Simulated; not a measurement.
# SiF on Si2Ni (111)

Aim: for Si2Ni, compare the adsorption sites of SiF.

The COD entry's cell or inner coordinates are ideal or old and differ from later refinements, so a difference from it is no clean test against experiment.

Computed with an electronic-structure code (DFT PBEsol, scalar-relativistic, plane waves, PAW, unless a step's input says otherwise).

2 further runs of the same task are left out: 2 set aside as unsound or not needed.

## (1) The structure to begin with

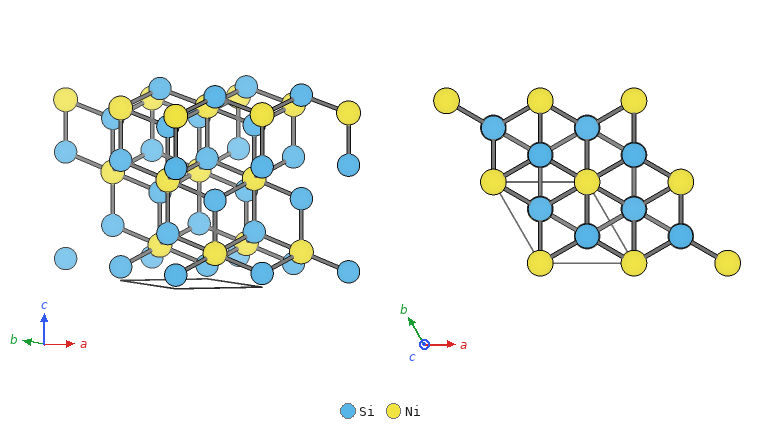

Start, viewed from the side (left, normal up) and from above (right); silicon blue, nickel yellow; 2×2 surface cells, with atoms on the cell's edges repeated; the outline under the slab is one cell, and the vacuum is left out.

As a file:

```cif
data_structure
_symmetry_space_group_name_H-M 'P3m1'
_symmetry_Int_Tables_number 156
_cell_length_a 3.8123
_cell_length_b 3.8123
_cell_length_c 24.7818
_cell_angle_alpha 90.000
_cell_angle_beta 90.000
_cell_angle_gamma 120.000
_cell_volume 311.92
loop_
_atom_site_label
_atom_site_type_symbol
_atom_site_symmetry_multiplicity
_atom_site_Wyckoff_symbol
_atom_site_fract_x
_atom_site_fract_y
_atom_site_fract_z
_atom_site_occupancy
Si1 Si 1 a 0.00000 0.00000 0.34299 1
Ni1 Ni 1 c 0.66667 0.33333 0.37439 1
Si2 Si 1 b 0.33333 0.66667 0.40580 1
Si3 Si 1 c 0.66667 0.33333 0.46860 1
Ni2 Ni 1 b 0.33333 0.66667 0.50041 1
Si4 Si 1 a 0.00000 0.00000 0.53189 1
Si5 Si 1 b 0.33333 0.66667 0.59533 1
Ni3 Ni 1 a 0.00000 0.00000 0.62441 1
Si6 Si 1 c 0.66667 0.33333 0.65206 1
```

Planes are indexed in the bulk's conventional cell (Fm-3m (No. 225)), a = 5.391 Å, b = 5.391 Å, c = 5.391 Å, α = 90.00°, β = 90.00°, γ = 90.00°.

It is a (111) slab, 7.8 Å thick as cut, with 17 Å of vacuum; its outer planes are Si (top) and Si (bottom). An earlier relaxation, lower half held, gave -21145.9815 eV, work function 4.48 eV (top face), 4.46 eV (bottom face).

## (2) Start: SiF, top (Si)

input.yaml

```yaml
crystal:
  lattice:
    - [3.812302362, 0.0, 0.0]
    - [-1.906151181, 3.3015506924, 0.0]
    - [0.0, 0.0, 28.3318296101]
  atoms:
    - { symbol: Si, position: [0.0, 0.0, 0.3000159226] }
    - { symbol: Ni, position: [0.6666666667, 0.3333333333, 0.3274826613] }
    - { symbol: Si, position: [0.3333333333, 0.6666666667, 0.3549494] }
    - { symbol: Si, position: [0.6666666667, 0.3333333333, 0.4098828774] }
    - { symbol: Ni, position: [0.3333333333, 0.6666666667, 0.4377097169] }
    - { symbol: Si, position: [0.0, 0.0, 0.4652476171] }
    - { symbol: Si, position: [0.3333333333, 0.6666666667, 0.5207321914] }
    - { symbol: Ni, position: [0.0, 0.0, 0.5461735011] }
    - { symbol: Si, position: [0.6666666667, 0.3333333333, 0.5703583914] }
    - { symbol: Si, position: [0.6666666667, 0.3333333333, 0.6487154912] }
    - { symbol: F, position: [0.7947733955, 0.4673363969, 0.7034242771] }
basis:
  ecutwfc: 420
kpoints:
  mp_grid: { grid: [9, 9, 1] }
hamiltonian:
  xc: pbesol
scf:
  occupations: { method: gaussian, width: 0.1 }
output:
  forces: true
  eigenvalues: true
  write_density: true
  write_potential: true
  elf: true
  volumetric_format: npy
relax:
  adjacent_minimum: "off"
  f_tol: 0.03
  max_steps: 70
  constraints: [{ sites: [0, 1, 2, 3] }]
efield:
  axis: 3
  dipole_correction: true
  ramp_width: 0.04
```

Command:

```sh
dft run input.yaml --threads 4 --pin off --max-ram 10240MiB --backend cpu --events-out ev --progress --plain --runs-dir out
```

Output:

```text
Warning: RAYON_NUM_THREADS=4 ignored (pool sized by the plan → 4); use --threads N
Engine: dft, x86_64-unknown-linux-gnu
Pseudopotentials: kind: paw
Pseudopotential: Si, paw, valence charge 4, recommended cutoff 420 eV (normal), Si.paw
Pseudopotential: Ni, paw, valence charge 18, recommended cutoff 420 eV (normal), Ni.paw
Pseudopotential: F, paw, valence charge 7, recommended cutoff 420 eV (normal), F.paw
Functional definition: PBEsol
  exchange = pbesol_x
  correlation = pbesol_c
Crystal: 11 atoms, lattice volume = 356.599 Å³
Basis set: ecut = 420 eV, 6971 PW (Γ), exchange–correlation on 54×54×384 points (8 copies of the dense FFT grid, shifted against one another)
Bands: 56, of which v1, the nominal top of the filled ones, is band 45 counted from 1 (44 counted from 0)
Symmetry: 1 space group operations
Space group: P1 (ITA 1), of the structure as read, at distance tolerance 7.1e-5 Å
k-points: 41 of 81 (time reversal used)
Non-local potential: Si, projectors of the file, l = 0: 2, l = 1: 2, l = 2: 2
Non-local potential: Ni, projectors of the file, l = 0: 3, l = 1: 2, l = 2: 3, l = 3: 1
Non-local potential: F, projectors of the file, l = 0: 2, l = 1: 2, l = 2: 1
PAW form: soft (Blöchl's): semilocal exchange-correlation on the pseudo side does not see the compensation charge
PAW frozen core: Si, regenerated for the run's functional, and the local potential with it (the file was generated under x = pbe(κ = 0.804, μ = 0.2195149727645171), c = pbe(β = 0.06672455060314922))
PAW frozen core: Ni, regenerated for the run's functional, and the local potential with it (the file was generated under x = pbe(κ = 0.804, μ = 0.2195149727645171), c = pbe(β = 0.06672455060314922))
PAW frozen core: F, regenerated for the run's functional, and the local potential with it (the file was generated under x = pbe(κ = 0.804, μ = 0.2195149727645171), c = pbe(β = 0.06672455060314922))
PAW one-centre angular grid: Si, 110 points (default); XC on 64 Gauss nodes
PAW one-centre angular grid: Ni, 590 points (default); XC on 64 Gauss nodes
PAW one-centre angular grid: F, 110 points (default); XC on 64 Gauss nodes
Initial density: superposition of atomic densities (neutral atoms: chi_scale 0, normalization atom), corrected by the library's trained network
Initial wavefunctions: pseudopotential atomic-orbital guess
Functional: x = pbesol(κ = 0.804, μ = 0.12345679012345678), c = pbesol(β = 0.046)
SCF iter   1: F=—  HF=-22567.113723 eV  |F-HF|=—  |Δ(HF+E_count)|=         —  Δρ=1.59e-2  dr2=4.21e0  ethr=1.77e-3  p=-0.010 e·Å  D=-5.18e-3 V/Å  ΔV_dip=0.15 eV  dr2_dipole=2.13e0  V_vac-E_F(+/−)=4.79/4.64 eV  ⟨swp⟩=11.5  Hψ=12923  notcnv=0  defer=7
efield: sawtooth ramp at fractional position 0.9817 (placed from the atoms, in the widest stretch of the axis that holds none; the zero of the levels goes with the place), width 0.0400; the density the first Hamiltonian is built on has a dipole p = -0.010 e·Å; the dipole correction subtracts the counter field D = -5.18e-3 V/Å, which shifts the + side's vacuum level by +0.15 eV against the − side's; the planar-averaged density in the ramp window peaks in size at 2.3e-5 e/Å³
preconditioner: auto → LDOS  [metal: Δε(μ)=0.031 eV  Ē_g=7.318 eV  σ=0.100 eV  W_gap=0.17  n_scr=72 (ndim 8)  ℏωp=15.6 eV  f_vac=0.519  D(μ)=2.54/eV (n_scr^D=10)  β→1.0]
SCF iter   2: F=—  HF=-22567.181844 eV  |F-HF|=—  |Δ(HF+E_count)|=   6.81e-2  Δρ=2.85e-2  dr2=3.55e0  ethr=1.77e-3  p=-0.149 e·Å  D=-7.55e-2 V/Å  ΔV_dip=2.14 eV  dr2_dipole=9.08e-1  V_vac-E_F(+/−)=6.59/4.46 eV  ⟨swp⟩=3.0  Hψ=4052  notcnv=0  defer=138
SCF iter   3: F=—  HF=-22566.970570 eV  |F-HF|=—  |Δ(HF+E_count)|=   2.11e-1  Δρ=7.70e-3  dr2=2.19e-1  ethr=1.77e-3  p=-0.117 e·Å  D=-5.94e-2 V/Å  ΔV_dip=1.68 eV  dr2_dipole=3.98e-2  V_vac-E_F(+/−)=6.20/4.52 eV  ⟨swp⟩=2.0  Hψ=3019  notcnv=0  defer=146
SCF iter   4: F=—  HF=-22566.956662 eV  |F-HF|=—  |Δ(HF+E_count)|=   1.39e-2  Δρ=6.55e-4  dr2=2.73e-3  ethr=2.46e-4  p=-0.110 e·Å  D=-5.59e-2 V/Å  ΔV_dip=1.58 eV  dr2_dipole=2.02e-4  V_vac-E_F(+/−)=6.15/4.57 eV  ⟨swp⟩=2.0  Hψ=3493  notcnv=0  defer=146
SCF iter   5: F=—  HF=-22566.956827 eV  |F-HF|=—  |Δ(HF+E_count)|=   1.64e-4  Δρ=6.47e-4  dr2=1.29e-3  ethr=3.06e-6  p=-0.108 e·Å  D=-5.46e-2 V/Å  ΔV_dip=1.55 eV  dr2_dipole=7.27e-5  V_vac-E_F(+/−)=6.11/4.57 eV  ⟨swp⟩=2.6  Hψ=4758  notcnv=0  defer=146
SCF iter   6: F=—  HF=-22566.956803 eV  |F-HF|=—  |Δ(HF+E_count)|=   2.34e-5  Δρ=2.55e-4  dr2=2.12e-4  ethr=1.45e-6  p=-0.108 e·Å  D=-5.47e-2 V/Å  ΔV_dip=1.55 eV  dr2_dipole=1.19e-5  V_vac-E_F(+/−)=6.12/4.57 eV  ⟨swp⟩=2.1  Hψ=2909  notcnv=0  defer=146
SCF iter   7: F=—  HF=-22566.956817 eV  |F-HF|=—  |Δ(HF+E_count)|=   1.36e-5  Δρ=9.37e-5  dr2=8.27e-5  ethr=2.39e-7  p=-0.108 e·Å  D=-5.48e-2 V/Å  ΔV_dip=1.55 eV  dr2_dipole=1.94e-5  V_vac-E_F(+/−)=6.12/4.57 eV  ⟨swp⟩=2.0  Hψ=2853  notcnv=0  defer=146
SCF iter   8: F=-22566.956824 eV  HF=-22566.956824 eV  |F-HF|=6.27e-7  |Δ(HF+E_count)|=   7.41e-6  Δρ=2.13e-5  dr2=3.90e-6  ethr=2.53e-8  p=-0.108 e·Å  D=-5.47e-2 V/Å  ΔV_dip=1.55 eV  dr2_dipole=9.92e-8  V_vac-E_F(+/−)=6.12/4.57 eV  ⟨swp⟩=25.0  Hψ=27542  notcnv=0
SCF 1 converged in 8 iterations: F = -22566.956824 eV  dr2 = 3.90e-6
relax step   1: F+E_penalty+E_count = -22566.95682376 eV  Δ(F+E_penalty+E_count) = +0.000e0 eV  max|allowed force component| = 2.227e0 eV/Å  Δτ_max = 0.0000 Å  (8 SCF iters, dr2 threshold 2.25e-5 eV, accepted)
[... from here on, the SCF cycles and remarks between the steps are left out ...]
relax step   2: F+E_penalty+E_count = -22567.17610125 eV  Δ(F+E_penalty+E_count) = -2.193e-1 eV  max|allowed force component| = 1.485e0 eV/Å  Δτ_max = 0.1903 Å  (7 SCF iters, dr2 threshold 1.00e-4 eV, accepted)
relax step   3: F+E_penalty+E_count = -22567.35204521 eV  Δ(F+E_penalty+E_count) = -1.759e-1 eV  max|allowed force component| = 1.037e0 eV/Å  Δτ_max = 0.1992 Å  (7 SCF iters, dr2 threshold 1.00e-4 eV, accepted)
relax step   4: F+E_penalty+E_count = -22567.45914731 eV  Δ(F+E_penalty+E_count) = -1.071e-1 eV  max|allowed force component| = 8.680e-1 eV/Å  Δτ_max = 0.1948 Å  (6 SCF iters, dr2 threshold 1.00e-4 eV, accepted)
relax step   5: F+E_penalty+E_count = -22567.54880894 eV  Δ(F+E_penalty+E_count) = -8.966e-2 eV  max|allowed force component| = 4.967e-1 eV/Å  Δτ_max = 0.1945 Å  (7 SCF iters, dr2 threshold 1.00e-4 eV, accepted)
relax step   6: F+E_penalty+E_count = -22567.61022456 eV  Δ(F+E_penalty+E_count) = -6.142e-2 eV  max|allowed force component| = 1.604e-1 eV/Å  Δτ_max = 0.1949 Å  (6 SCF iters, dr2 threshold 8.08e-5 eV, accepted)
relax step   7: F+E_penalty+E_count = -22567.65770595 eV  Δ(F+E_penalty+E_count) = -4.748e-2 eV  max|allowed force component| = 1.859e-1 eV/Å  Δτ_max = 0.1949 Å  (8 SCF iters, dr2 threshold 2.68e-6 eV, accepted)
relax step   8: F+E_penalty+E_count = -22567.71900165 eV  Δ(F+E_penalty+E_count) = -6.130e-2 eV  max|allowed force component| = 4.053e-1 eV/Å  Δτ_max = 0.1955 Å  (8 SCF iters, dr2 threshold 3.61e-6 eV, accepted)
relax step   9: F+E_penalty+E_count = -22567.79620632 eV  Δ(F+E_penalty+E_count) = -7.720e-2 eV  max|allowed force component| = 5.910e-1 eV/Å  Δτ_max = 0.1957 Å  (7 SCF iters, dr2 threshold 1.00e-4 eV, accepted)
relax step  10: F+E_penalty+E_count = -22567.88418976 eV  Δ(F+E_penalty+E_count) = -8.798e-2 eV  max|allowed force component| = 4.893e-1 eV/Å  Δτ_max = 0.1950 Å  (6 SCF iters, dr2 threshold 1.00e-4 eV, accepted)
relax step  11: F+E_penalty+E_count = -22567.98216622 eV  Δ(F+E_penalty+E_count) = -9.798e-2 eV  max|allowed force component| = 4.173e-1 eV/Å  Δτ_max = 0.1947 Å  (6 SCF iters, dr2 threshold 1.00e-4 eV, accepted)
relax step  12: F+E_penalty+E_count = -22568.07686541 eV  Δ(F+E_penalty+E_count) = -9.470e-2 eV  max|allowed force component| = 6.928e-1 eV/Å  Δτ_max = 0.2000 Å  (7 SCF iters, dr2 threshold 1.00e-4 eV, accepted)
relax step  13: F+E_penalty+E_count = -22568.20082621 eV  Δ(F+E_penalty+E_count) = -1.240e-1 eV  max|allowed force component| = 5.036e-1 eV/Å  Δτ_max = 0.1949 Å  (6 SCF iters, dr2 threshold 1.00e-4 eV, accepted)
relax step  14: F+E_penalty+E_count = -22568.30849224 eV  Δ(F+E_penalty+E_count) = -1.077e-1 eV  max|allowed force component| = 3.544e-1 eV/Å  Δτ_max = 0.1956 Å  (6 SCF iters, dr2 threshold 1.00e-4 eV, accepted)
relax step  15: F+E_penalty+E_count = -22568.38501082 eV  Δ(F+E_penalty+E_count) = -7.652e-2 eV  max|allowed force component| = 2.902e-1 eV/Å  Δτ_max = 0.1950 Å  (7 SCF iters, dr2 threshold 6.22e-5 eV, accepted)
relax step  16: F+E_penalty+E_count = -22568.44773040 eV  Δ(F+E_penalty+E_count) = -6.272e-2 eV  max|allowed force component| = 1.700e-1 eV/Å  Δτ_max = 0.1949 Å  (7 SCF iters, dr2 threshold 4.17e-5 eV, accepted)
relax step  17: F+E_penalty+E_count = -22568.50278248 eV  Δ(F+E_penalty+E_count) = -5.505e-2 eV  max|allowed force component| = 2.489e-1 eV/Å  Δτ_max = 0.2000 Å  (7 SCF iters, dr2 threshold 9.92e-6 eV, accepted)
relax step  18: F+E_penalty+E_count = -22568.54135062 eV  Δ(F+E_penalty+E_count) = -3.857e-2 eV  max|allowed force component| = 1.622e-1 eV/Å  Δτ_max = 0.1940 Å  (6 SCF iters, dr2 threshold 2.13e-5 eV, accepted)
relax step  19: F+E_penalty+E_count = -22568.57318369 eV  Δ(F+E_penalty+E_count) = -3.183e-2 eV  max|allowed force component| = 1.095e-1 eV/Å  Δτ_max = 0.2000 Å  (7 SCF iters, dr2 threshold 1.12e-5 eV, accepted)
relax step  20: F+E_penalty+E_count = -22568.57544301 eV  Δ(F+E_penalty+E_count) = -2.259e-3 eV  max|allowed force component| = 2.875e-1 eV/Å  Δτ_max = 0.1929 Å  (7 SCF iters, dr2 threshold 5.09e-6 eV, accepted)
relax step  21: F+E_penalty+E_count = -22568.58139007 eV  Δ(F+E_penalty+E_count) = -5.947e-3 eV  max|allowed force component| = 1.984e-2 eV/Å  Δτ_max = 0.0349 Å  (6 SCF iters, dr2 threshold 3.77e-5 eV, accepted)
relax step  22: F+E_penalty+E_count = -22568.58139447 eV  Δ(F+E_penalty+E_count) = -4.398e-6 eV  max|allowed force component| = 2.036e-2 eV/Å  Δτ_max = 0.0000 Å  (4 SCF iters, accepted)
WARN: The output density's exchange-correlation potential varies sharply where the density is thin. Do not read a vacuum level from v_tot or v_xc, or from such a field of the output density. On a cell that repeats whose density bears no net charge and no dipole along the vacuum's axis use v_es (v_loc + v_h of the components); under efield.dipole_correction with no amplitude use v_es + v_field, which holds any external_charges[].barrier, or the levels of the report's work_function block, which leave it out; under a non-zero efield.amplitude the vacuum is tilted and has no level; on a cell that repeats and bears such a dipole with no correction it is tilted too, and efield.dipole_correction with no amplitude gives each side of its ramp a level where efield: is served; in a cell that repeats whose density bears a net charge (total_charge, or a fill off its count) it is curved and has none; of a slab under crystal.periodic whose density bears no net charge use v_es, which has a level on each side, short of where the two are joined; of another it falls or rises all the way out and has none; of a slab beside external_charges read slab_vacuum_level instead, which it has where they leave it neutral. The grid or the basis barely resolves most such structure, and the values can differ between equally converged runs; as a rule a tighter scf.convergence.dr2_threshold does not remove it. Where the density itself ripples (under the LDA too) a higher basis.ecutwfc lessens it. The files hold the spikes' plane waves up to the density's cutoff. Files: v_tot_of_output_density and the like, and their columns of v_z.tsv (output.write_potential); v_xc_of_output_density and the like, and their columns of v_comp_z.tsv (output.write_potential_components). Measured: with its Gaussian average of σ = 0.25 Å subtracted twice, the exchange-correlation potential is over 0.1 eV at 8 of the grid points where the equally averaged density (valence and model cores) is under 1e-3 e/Å³, and 0.130 eV at the most among them, at an averaged density of 9.4e-4 e/Å³. The input density's (outcome.potential() and, of a run that writes arrays, v_tot and v_xc) is over 0.1 eV, so measured, at 7 points of its own thin density, 0.130 eV at the most. See output.write_potential in the manual, Limitations
SCF converged after 4 iterations
Free energy (F): -22568.581394 eV
Harris-Foulkes:  -22568.581394 eV  (|F-HF|=6.50e-9)
Internal energy: -22568.567470 eV  (E = F + TS)
E sigma→0 (E₀):  -22568.574432 eV
Entropy (-TS):   -0.013924 eV (-1.266 meV/atom)
Fermi energy:    1.694551 eV
Dipole field:    D = -0.038525 V/Å  (p = -0.075921 e·Å, saw-weighted, corrected)
Work function:   Φ+ = 5.6847 eV   Φ− = 4.5932 eV
Levels:          The Fermi level and band energies are counted from a zero that moves with the ramp; work functions are not
--- Per-component energies (eV) ---
  E_band       = -1979.958211
  E_kinetic    = 1352.347080
  E_local      = -115657.436060  (includes V_loc(G=0)·N_el)
  E_nonlocal   = 2143.639762
  E_hartree    = 56295.043355
  E_xc         = -723.220141
  E_vxc        = -768.394735  (∫ρ·V_xc dr)
  E_paw        = -8460.410276  (= ΣΔE_a)
  E_vpaw       = -1636.639403  (= ΣTr[D̂ρ^β])
  E_aug_tail   = 0.003597  (compensation charges beyond the density's cutoff)
  E_efield     = 0.001462  (sawtooth field / dipole correction)
  E_vefield    = -3.574962  (∫n·V_field dr)
  E_ewald      = 42480.608517
  E_core_change = 0.855234  (= ΣΔE_core)
  E_smearing   = -0.013924  (= −TS)
  E_closure    = 0.000000  (closes the sum)
  Σ components = -22568.581394   (vs F -22568.581394, Δ=0.00e0)
--- Forces (eV/Å), atoms counted from 1 ---
  atom   1  Si     0.01407797    -0.00854625     0.71008225
  atom   2  Ni     0.00049904    -0.00037946    -0.02536717
  atom   3  Si    -0.03659427     0.02078109    -0.53081893
  atom   4  Si     0.01357609    -0.01520343    -0.15392014
  atom   5  Ni    -0.00078472    -0.00024154    -0.00622831
  atom   6  Si    -0.00375451     0.00360306     0.00080298
  atom   7  Si    -0.00309995     0.00336378     0.00406936
  atom   8  Ni     0.02035853    -0.01157682     0.01644535
  atom   9  Si    -0.01325047     0.00877045     0.00101969
  atom  10  Si     0.00805917    -0.00188343    -0.01181713
  atom  11  F      0.00089979     0.00131300    -0.00424429
  max |Σ_I F_I| component: 2.37e-5 eV/Å
--- Band table (eV; the first three rows and the last of 41) ---
  k-point 0: bands = ["-102.5133", "-102.1202", "-102.0698", "-63.0670", "-63.0622", "-63.0380", "-62.7042", "-62.6671", "-62.6434", "-62.6410", "-62.6223", "-62.5589", "-23.2967", "-11.5979", "-10.6592", "-9.4688", "-7.7532", "-6.2727", "-5.1754", "-4.0922", "-3.9711", "-3.5751", "-3.2026", "-3.1706", "-2.7754", "-2.6921", "-2.6866", "-2.6170", "-2.1190", "-1.6529", "-1.6470", "-1.4166", "-1.3509", "-1.2695", "-1.1427", "-1.1272", "-0.3349", "0.7720", "1.0155", "1.0973", "1.5614", "2.1823", "2.6458", "2.6997", "3.1824", "3.3554", "3.7138", "3.8689", "3.9361", "4.0974", "4.2202", "4.2895", "4.6564", "4.8573", "5.0150", "5.3464"]
[... 3 lines left out ...]
--- Relaxed structure (22 steps of the walk, 22 accepted, 0 SCFs on fresh bases) ---
  F+E_penalty+E_count = -22568.58139447 eV   max|allowed force component| = 2.036e-2 eV/Å
  atoms:
    - { symbol: Si, position: [0.0, 0.0, 0.30001592259999993] }
    - { symbol: Ni, position: [0.6666666667, 0.3333333333, 0.3274826612999999] }
    - { symbol: Si, position: [0.3333333333, 0.6666666667, 0.3549494] }
    - { symbol: Si, position: [0.6666666667, 0.3333333333, 0.40988287739999996] }
    - { symbol: Ni, position: [0.3326444861445455, 0.6670629597591297, 0.4369571896141313] }
    - { symbol: Si, position: [0.0007199368695382653, -0.001578323780817423, 0.4665943590814605] }
    - { symbol: Si, position: [0.3429441287606375, 0.6544918503012558, 0.5203545616087664] }
    - { symbol: Ni, position: [0.00660629617123865, -0.009496741850710077, 0.5474593541915495] }
    - { symbol: Si, position: [0.6839509995152493, 0.31273953564780577, 0.5803917696928625] }
    - { symbol: Si, position: [0.1565555849422623, -0.16006417626738842, 0.6297481638675035] }
    - { symbol: F, position: [-0.0017665296185530323, -0.0022532977970346557, 0.6733085062168133] }
```

It took 3.5 min on 4 threads of AMD EPYC 9R45 (Zen 5), shared host; peak memory 1.2 GiB.

The steps of the relaxation:

| step | E - E(step 1) (eV/cell) | largest force component (eV/Å) |
| --- | --- | --- |
| 1 | 0.0000 | 2.2266 |
| 2 | -0.2193 | 1.4850 |
| 3 | -0.3952 | 1.0375 |
| 4 | -0.5023 | 0.8680 |
| 5 | -0.5920 | 0.4967 |
| 6 | -0.6534 | 0.1604 |
| 7 | -0.7009 | 0.1859 |
| 8 | -0.7622 | 0.4053 |
| 9 | -0.8394 | 0.5910 |
| 10 | -0.9274 | 0.4893 |
| 11 | -1.0253 | 0.4173 |
| 12 | -1.1200 | 0.6928 |
| 13 | -1.2440 | 0.5036 |
| 14 | -1.3517 | 0.3544 |
| 15 | -1.4282 | 0.2902 |
| 16 | -1.4909 | 0.1700 |
| 17 | -1.5460 | 0.2489 |
| 18 | -1.5845 | 0.1622 |
| 19 | -1.6164 | 0.1095 |
| 20 | -1.6186 | 0.2875 |
| 21 | -1.6246 | 0.0198 |
| 22 | -1.6246 | 0.0204 |

Step 1 is the start.

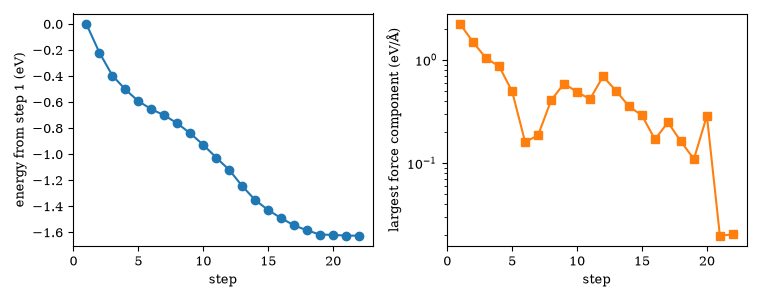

Energy and largest force along the relaxation.

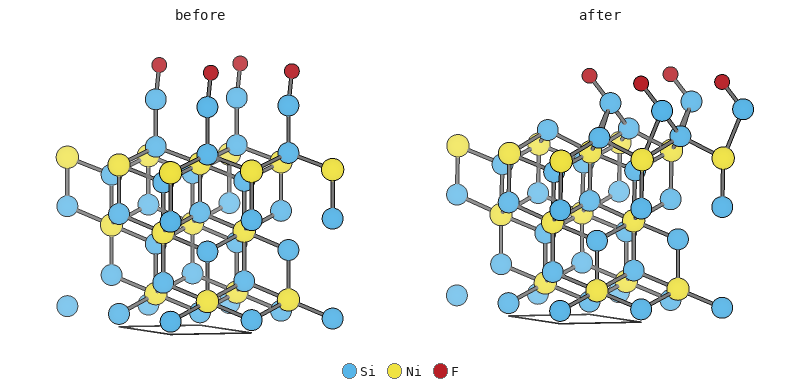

The structure before (left) and after (right) the relaxation, drawn at the same scale.

The cell repeats along c, and a dipole correction in the vacuum removes the field between the copies.

Atoms 1, 2, 3, 4, counted from 1, stay fixed.

This gives work function 5.68 eV (top face), 4.59 eV (bottom face); dipole along +c -0.076 e·Å per cell.

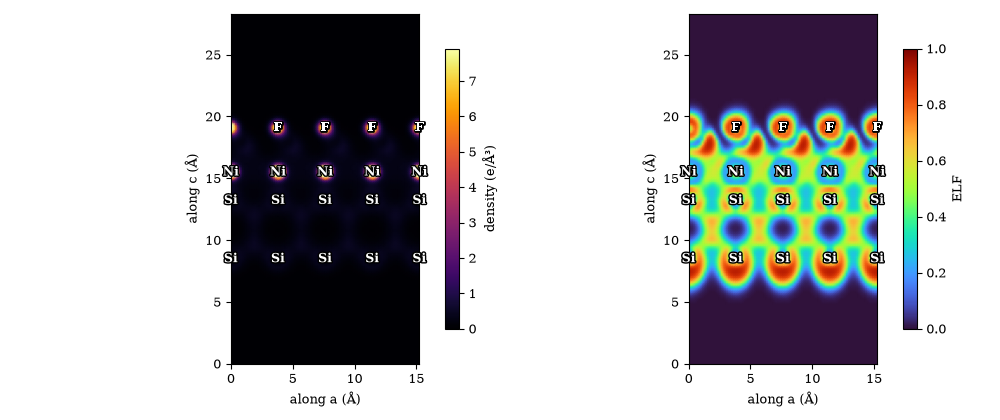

Density (left) and ELF (right) in a lattice plane of the grid's cell (edges 3.81 and 28.33 Å, at 0.000 of the third edge), which holds Si and Ni and F. Only atoms in the plane are labelled; the density scale stops at 7.92 e/Å³. Both are smooth fields of the valence electrons: close to the nuclei they are not physical.

The highest ELF values outside the cores: 0.96 beside Si, off the lines to its neighbours, 1.0 Å from Si; 0.92 on the Si–Si line, 1.0 Å from Si; 0.84 in the shell around F, 0.6 Å from F.

[end of part 1 of 3]
